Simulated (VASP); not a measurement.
# Density of states of AlN

AlN in the hexagonal space group P6₃mc; a = 3.106 Å and c = 4.974 Å. An r²SCAN calculation by VASP (12 × 12 × 7 k-points). The cell was relaxed with r²SCAN. Zero is the top of the valence band.

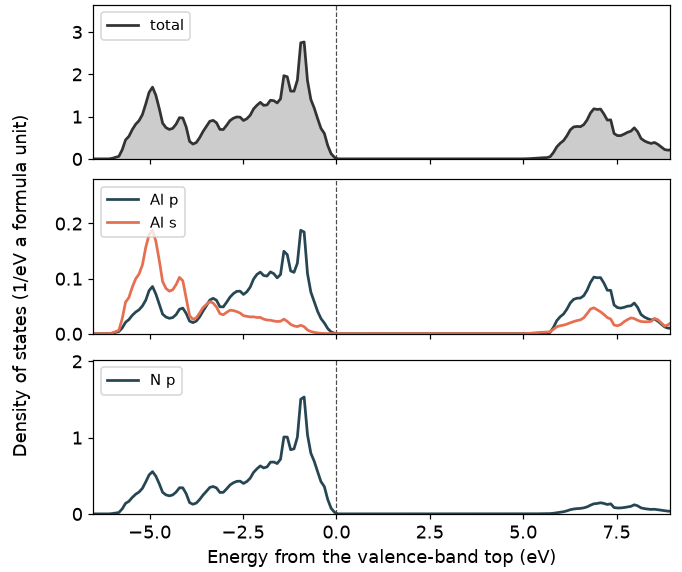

A gap of 4.93 eV parts the filled from the empty states on this mesh. The filled states reach without a break from zero down to about −6.0 eV and hold 6 electrons a formula unit; taken together they are mainly N p (about 45 %). The run's other 2 electrons a formula unit lie deeper. Gaps from r²SCAN tend to fall short of measured ones. Just above the gap the states are so sparse that the curve seems empty up to about 5.4 eV. The curves by orbital and the shares of the total count only what lies inside spheres round the atoms; the rest lies between them.

Cost of the run (VASP, SCF and DOS, r2SCAN, AlN, 4 atoms, k-mesh 12×12×7, cutoff 520 eV): 45 s of wall time on 4 MPI ranks of Intel Xeon Platinum 8259CL at 2.50GHz (Skylake/Cascade Lake), shared host.
